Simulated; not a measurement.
Single-point calculation of FePt

System: FePt (P4/mmm, 2 atoms in the cell).
Method: DFT PBEsol, scalar-relativistic, plane waves, PAW, spin-polarised.

The structure derives from an entry of the Crystallography Open Database. Figures and captions count atoms from 1; the log counts them from 0 in places.

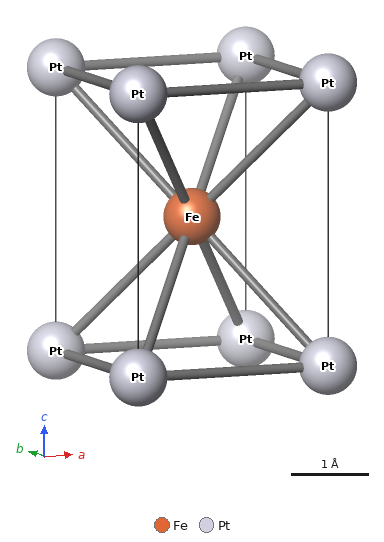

**Figure 1.** The input geometry (ball-and-stick view of the cell of the calculation, seen slightly off an axis).

## The input
```yaml
crystal:
  lattice:
    - [2.6867994542, 0.0, 0.0]
    - [0.0, 2.6867994542, 0.0]
    - [0.0, 0.0, 3.717275096]
  atoms:
    - { symbol: Fe, position: [0.5, 0.5, 0.5], spin: 3.17 }
    - { symbol: Pt, position: [0.0, 0.0, 0.0], spin: 0.41 }
basis:
  ecutwfc: 420
kpoints:
  mp_grid: { grid: [12, 12, 10] }
hamiltonian:
  xc: pbesol
scf:
  occupations: { method: gaussian, width: 0.15 }
output:
  forces: true
  stress: true
  eigenvalues: true
  populations: true
  write_density: true
  write_potential: true
  elf: true
  volumetric_format: npy
magnetization:
  spin_polarized: true
```

Run as:
```bash
dft run input.yaml --threads 1 --pin off --max-ram 2560MiB --backend cpu --events-out ev --progress --plain --runs-dir out
```

## What the program printed
```
Engine: dft, x86_64-unknown-linux-gnu
Pseudopotentials: kind: paw
Pseudopotential: Fe, paw, valence charge 16, recommended cutoff 420 eV (normal), Fe.paw
Pseudopotential: Pt, paw, valence charge 18, recommended cutoff 420 eV (normal), Pt.paw
Functional definition: PBEsol
  exchange = pbesol_x
  correlation = pbesol_c
Crystal: 2 atoms, lattice volume = 26.835 Å³
Basis set: ecut = 420 eV, 529 PW (Γ), exchange–correlation on 36×36×50 points (8 copies of the dense FFT grid, shifted against one another)
Bands: 23, of which v1, the nominal top of the filled ones, is band 17 counted from 1 (16 counted from 0)
Symmetry: 16 space group operations
Space group: P4/mmm (ITA 123), of the structure as read, at distance tolerance 3.0e-5 Å
Magnetic group: BNS 123.339 (UNI 999), of the structure as read, at distance tolerance 3.0e-5 Å
k-points: 168 of 1440
Non-local potential: Fe, projectors of the file, l = 0: 3, l = 1: 2, l = 2: 3, l = 3: 1
Non-local potential: Pt, projectors of the file, l = 0: 3, l = 1: 2, l = 2: 2, l = 3: 1
PAW form: soft (Blöchl's): semilocal exchange-correlation on the pseudo side does not see the compensation charge
PAW frozen core: Fe, regenerated for the run's functional, and the local potential with it (the file was generated under x = pbe(κ = 0.804, μ = 0.2195149727645171), c = pbe(β = 0.06672455060314922))
PAW frozen core: Pt, regenerated for the run's functional, and the local potential with it (the file was generated under x = pbe(κ = 0.804, μ = 0.2195149727645171), c = pbe(β = 0.06672455060314922))
PAW one-centre angular grid: Fe, 590 points (default); XC on 64 Gauss nodes
PAW one-centre angular grid: Pt, 590 points (default); XC on 64 Gauss nodes
Initial density: superposition of atomic densities (chi_scale 0.1, normalization cell)
Starting moments: Σ|m| = 3.58 μB on 2 of 2 sites
Initial wavefunctions: pseudopotential atomic-orbital guess
Functional: x = pbesol(κ = 0.804, μ = 0.12345679012345678), c = pbesol(β = 0.046)
SCF iter   1: F=—  HF=-16833.113027 eV  |F-HF|=—  |Δ(HF+E_count)|=         —  Δρ=5.55e-2 (↑4.19e-2 ↓5.55e-2)  dr2=2.56e0  dr2_m=4.33e-2  M=3.201 μB ∫|m|=3.257 μB  β_m=0.30  ethr=3.10e-3  ⟨swp⟩=4.6  Hψ=28182  notcnv=0
Mixer restart at iter 1: flushing history
preconditioner: auto → none  [metal: Δε(μ)=0.004 eV  Ē_g=9.768 eV  σ=0.150 eV  W_gap=0.01  n_scr=6 (ndim 8)  ℏωp=30.4 eV  f_vac=0.000  D(μ)=1.50/eV (n_scr^D=14)  sad-step TF]
SCF iter   2: F=—  HF=-16832.924465 eV  |F-HF|=—  |Δ(HF+E_count)|=   1.89e-1  Δρ=3.87e-2 (↑2.82e-2 ↓3.87e-2)  dr2=1.42e0  dr2_m=2.96e-2  M=3.204 μB ∫|m|=3.278 μB  β_m=0.59  ethr=3.10e-3  ⟨swp⟩=2.0  Hψ=12012  notcnv=0  defer=343
SCF iter   3: F=—  HF=-16833.419512 eV  |F-HF|=—  |Δ(HF+E_count)|=   4.95e-1  Δρ=4.98e-2 (↑4.47e-2 ↓4.98e-2)  dr2=2.48e0  dr2_m=8.67e-3  M=3.339 μB ∫|m|=3.450 μB  β_m=0.42  ethr=3.10e-3  ⟨swp⟩=3.2  Hψ=16030  notcnv=0  defer=349
SCF iter   4: F=—  HF=-16833.048935 eV  |F-HF|=—  |Δ(HF+E_count)|=   3.71e-1  Δρ=6.38e-3 (↑6.38e-3 ↓5.32e-3)  dr2=1.03e-2  dr2_m=3.33e-3  M=3.230 μB ∫|m|=3.352 μB  β_m=0.61  ethr=3.10e-3  ⟨swp⟩=2.6  Hψ=14566  notcnv=0  defer=387
SCF iter   5: F=—  HF=-16833.071049 eV  |F-HF|=—  |Δ(HF+E_count)|=   2.21e-2  Δρ=2.43e-3 (↑2.43e-3 ↓1.55e-3)  dr2=2.80e-3  dr2_m=3.03e-4  M=3.221 μB ∫|m|=3.357 μB  β_m=0.74  ethr=3.03e-5  ⟨swp⟩=2.0  Hψ=15697  notcnv=0  defer=351
SCF iter   6: F=—  HF=-16833.073480 eV  |F-HF|=—  |Δ(HF+E_count)|=   2.43e-3  Δρ=9.18e-4 (↑7.10e-4 ↓9.18e-4)  dr2=5.78e-4  dr2_m=3.09e-5  M=3.218 μB ∫|m|=3.358 μB  β_m=0.86  ethr=8.22e-6  ⟨swp⟩=2.1  Hψ=8877  notcnv=0  defer=352
SCF iter   7: F=—  HF=-16833.073773 eV  |F-HF|=—  |Δ(HF+E_count)|=   2.93e-4  Δρ=4.22e-4 (↑1.27e-4 ↓4.22e-4)  dr2=8.67e-5  dr2_m=7.82e-6  M=3.216 μB ∫|m|=3.358 μB  β_m=0.93  ethr=1.70e-6  ⟨swp⟩=2.0  Hψ=9035  notcnv=0  defer=352
SCF iter   8: F=—  HF=-16833.073783 eV  |F-HF|=—  |Δ(HF+E_count)|=   1.05e-5  Δρ=7.79e-5 (↑6.56e-5 ↓7.79e-5)  dr2=6.63e-6  dr2_m=6.75e-8  M=3.216 μB ∫|m|=3.358 μB  β_m=0.80  ethr=2.55e-7  ⟨swp⟩=2.1  Hψ=10574  notcnv=0  defer=352
SCF iter   9: F=—  HF=-16833.073782 eV  |F-HF|=—  |Δ(HF+E_count)|=   1.10e-6  Δρ=1.66e-5 (↑1.45e-5 ↓1.66e-5)  dr2=3.34e-7  dr2_m=8.79e-9  M=3.216 μB ∫|m|=3.358 μB  β_m=0.77  ethr=1.95e-8  ⟨swp⟩=2.0  Hψ=10221  notcnv=0  defer=352
SCF iter  10: F=—  HF=-16833.073782 eV  |F-HF|=—  |Δ(HF+E_count)|=   2.00e-8  Δρ=3.05e-6 (↑1.99e-6 ↓3.05e-6)  dr2=3.18e-9  dr2_m=1.19e-9  M=3.216 μB ∫|m|=3.358 μB  β_m=0.74  ethr=9.82e-10  ⟨swp⟩=2.0  Hψ=10391  notcnv=0  defer=352
SCF iter  11: F=-16833.073782 eV  HF=-16833.073782 eV  |F-HF|=2.55e-11  |Δ(HF+E_count)|=  6.98e-10  Δρ=3.54e-7 (↑2.88e-7 ↓3.54e-7)  dr2=4.81e-11  dr2_m=1.11e-11  M=3.216 μB ∫|m|=3.358 μB  ethr=9.36e-12  ⟨swp⟩=7.3  Hψ=41855  notcnv=0
SCF 1 converged in 11 iterations: F = -16833.073782 eV  dr2 = 4.81e-11
  greatest PAW one-centre occupation: 1.003 electrons in one spin orbital (limit 2), on the Fe atom at site 0 (counted from 0), in its partial waves of l = 1
```

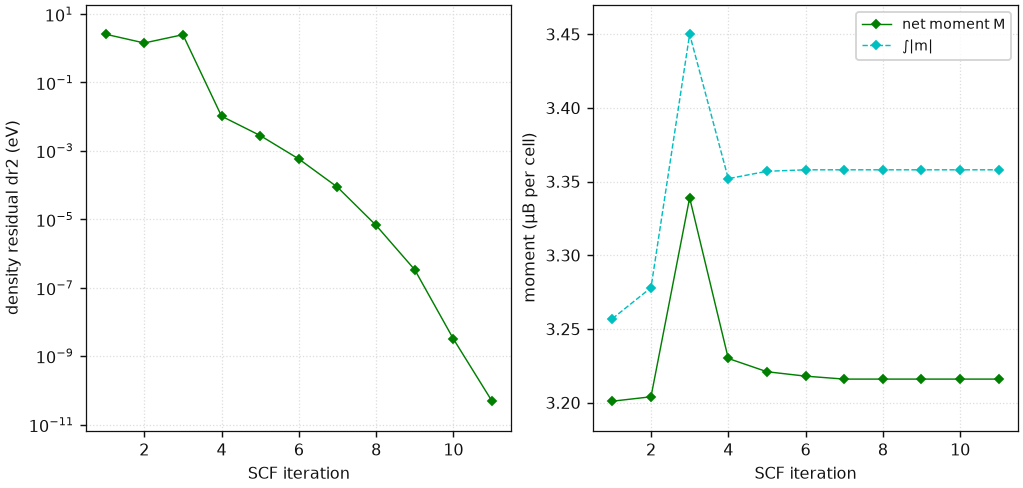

**Figure 2.** Convergence of the self-consistent field: density residual dr2 and magnetic moment against the SCF iteration. The residual falls almost steadily, with no more than small rises. The net moment starts and ends at 3.2 μB per cell.

```
SCF converged after 11 iterations
Magnetization: 3.2161 μB (18.6080 up, 15.3920 down)
Absolute magnetization: 3.3588 μB (∫|ρ↑−ρ↓|, with the PAW one-centre terms)
Spin contamination: 0.0816 ħ² per cell (⟨S²⟩ above its minimum at these occupations)
Per-site moments (μB) at R_I (Å): [(2.8889677871440105, 1.096348579956581), (0.3752052442183412, 1.096348579956581)]
Free energy (F): -16833.073782 eV
Harris-Foulkes:  -16833.073782 eV  (|F-HF|=2.55e-11)
Internal energy: -16833.057844 eV  (E = F + TS)
E sigma→0 (E₀):  -16833.065813 eV
Entropy (-TS):   -0.015939 eV (-7.969 meV/atom)
Fermi energy:    21.087407 eV
--- Per-component energies (eV) ---
  E_band       = -349.660161
  E_kinetic    = 986.179910
  E_local      = -3579.598925  (includes V_loc(G=0)·N_el)
  E_nonlocal   = 425.809195
  E_hartree    = 1431.262336
  E_xc         = -377.341031
  E_vxc        = -453.667218  (∫ρ·V_xc dr)
  E_paw        = -10652.853308  (= ΣΔE_a)
  E_vpaw       = -590.908415  (= ΣTr[D̂ρ^β])
  E_aug_tail   = 0.000995  (compensation charges beyond the density's cutoff)
  E_ewald      = -5066.983198
  E_core_change = 0.466183  (= ΣΔE_core)
  E_smearing   = -0.015939  (= −TS)
  E_closure    = -0.000000  (closes the sum)
  Σ components = -16833.073782   (vs F -16833.073782, Δ=0.00e0)
--- Forces (eV/Å), atoms counted from 1 ---
  atom   1  Fe     0.00000000     0.00000000     0.00000000
  atom   2  Pt    -0.00000000     0.00000000     0.00000000
  max |Σ_I F_I| component: 4.38e-29 eV/Å
--- Stress (GPa, compression-positive) ---
        0.335365       0.000000       0.000000
        0.000000       0.335365       0.000000
        0.000000       0.000000      -0.208893
  P = ⅓ Tr σ = 0.1539 GPa (1.539 kbar)
--- Band table (eV; the first three rows and the last of 336) ---
  k-point 0 ↑: bands = ["-77.6851", "-67.3781", "-33.7145", "-33.4235", "-33.4235", "-31.8465", "-31.7349", "-31.7349", "11.1697", "14.4913", "14.6491", "17.6265", "17.6265", "18.1187", "19.0989", "19.2146", "20.6682", "20.8170", "20.8170", "23.1212", "30.9143", "32.9986", "32.9986"]
  k-point 1 ↑: bands = ["-77.6851", "-67.3781", "-33.7130", "-33.4231", "-33.4231", "-31.8492", "-31.7352", "-31.7352", "11.2948", "14.5476", "14.6844", "17.6796", "17.6796", "18.0619", "19.1211", "19.1503", "20.6414", "20.6934", "20.6934", "22.5186", "31.6553", "33.2643", "33.2643"]
  k-point 2 ↑: bands = ["-77.6851", "-67.3781", "-33.7089", "-33.4222", "-33.4222", "-31.8565", "-31.7362", "-31.7362", "11.6538", "14.7017", "14.7825", "17.8377", "17.8377", "17.9083", "18.9710", "19.1834", "20.3585", "20.3585", "20.5673", "21.1939", "33.3576", "34.0177", "34.0177"]
  k-point 167 ↓: bands = ["-77.4140", "-64.0628", "-31.7779", "-31.7779", "-31.5110", "-30.3723", "-30.3533", "-30.3533", "14.8913", "16.2609", "16.2609", "18.9815", "19.5268", "19.6735", "19.6735", "21.8379", "22.1592", "23.0042", "28.8709", "28.8709", "30.0546", "30.1144", "30.1894"]
--- Löwdin populations: 2 sites ---
  site symbol       q [e]    m [muB]
     0     Fe     15.6081     2.8862
     1     Pt     17.9996     0.4122
  spilling = 0.011538 (of n_electrons = 34.000000)
```

## File populations.tsv
```
# site	symbol	l	j	q_up	q_dn
# orbitals = lowdin
# n_electrons = 34.000000
# spilling = 0.011538
0	Fe	0_3S	-	0.994726	0.995307
0	Fe	0_4S	-	0.432589	0.452786
0	Fe	1_3P	-	2.999304	2.999029
0	Fe	2_3D	-	4.820532	1.913821
1	Pt	0_5S	-	0.990420	0.990212
1	Pt	0_6S	-	0.516773	0.546063
1	Pt	1_5P	-	2.998014	2.997623
1	Pt	2_5D	-	4.700705	4.259811
```

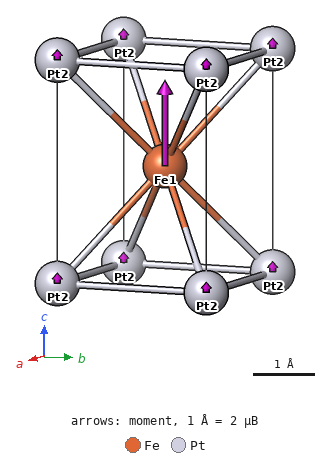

**Figure 3.** Magnetic moments of the sites as pink arrows (ball-and-stick view of the cell of the calculation, seen slightly off an axis; atoms are numbered from 1 in the order of the input); small moments hardly show. The run is collinear, so the axis drawn is arbitrary. Site moments: Fe1 (2.89 μB); Pt2 (0.38 μB). They are counted near the atoms and needn't add up to the moment of the cell.

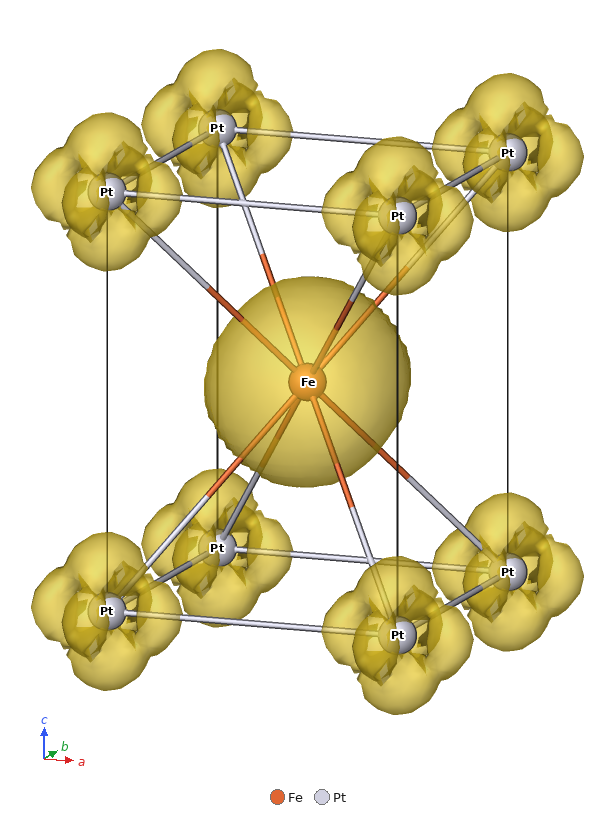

**Figure 4.** Isosurfaces of the spin density (up minus down) at +0.15 (yellow) and −0.15 e/Å³ (cyan), seen slightly off an axis. Sticks mark near contacts. The outline is the cell set on symmetry axes. The cell of the calculation (2 atoms) carries 3.2 μB net. Only one sign reaches the isovalue. In a PAW calculation such maps are meaningful between the atoms, not at the nuclei.

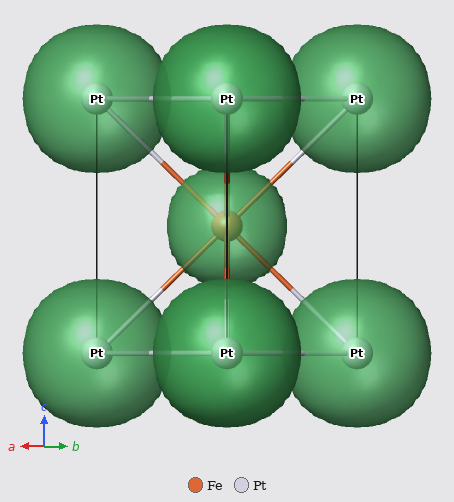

**Figure 5.** Isosurface of the valence electron density at 0.6 e/Å³ (green), seen along [110]. Sticks mark near contacts. The outline is the cell set on symmetry axes. At this value the density breaks into separate islands; it holds about 80 % of the electrons treated as valence (semicore included). It is pinched off along the Fe–Pt (2.66 Å), Fe–Fe (2.69 Å) and Pt–Pt (2.69 Å) contacts. On the grid the lowest density along these lines, outside the cores, is 0.34 e/Å³ (Fe–Pt, 2.66 Å), 0.25 e/Å³ (Fe–Fe, 2.69 Å) and 0.45 e/Å³ (Pt–Pt, 2.69 Å).

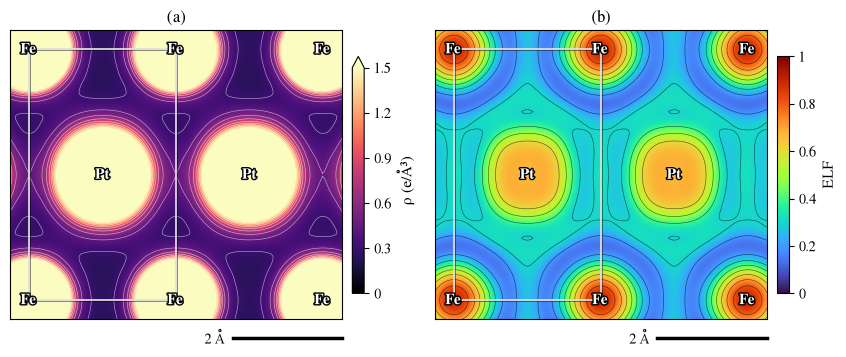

**Figure 6.** (a) valence pseudo-density; (b) ELF on the (011̄) plane of the conventional cell. Fe–Pt (2.66 Å): ρ is about 0.37 e/Å³ halfway; the ELF is about 0.30 at the midpoint; no localised pair between them. Fe–Fe (2.69 Å): ρ at the midpoint is about 0.25 e/Å³; the ELF is about 0.25 at the midpoint (no shared electron pair). Pt–Pt (2.69 Å): the density is about 0.45 e/Å³ at the midpoint; the ELF is about 0.35 at the midpoint (no localised pair between them). Away from the nuclei the density in this plane falls to 0.24 e/Å³ at its lowest. The strong features right at Fe and Pt lie inside the PAW spheres (semicore, d or f shells) and say nothing about bonding.

## Results in brief

- outcome: converged
- space group (tolerance 0.01 Å): P4/mmm (123)
- electrons treated: 34
- free energy: −16833.0738 eV
- Fermi energy: 21.087 eV
- gap on the k-point mesh: none (metallic)
- net moment of the cell: 3.22 μB
- integrated absolute moment: 3.36 μB
- pressure: 0.15 GPa
- largest force (length of the vector): under 0.001 eV/Å
- hardware: 1 thread of Intel Xeon @ 2.90GHz (Ice Lake), 192 GiB of memory available, shared host
- wall time: 17 s
- peak memory: 0.49 GiB

Spin–orbit coupling is left out, which matters for Pt.
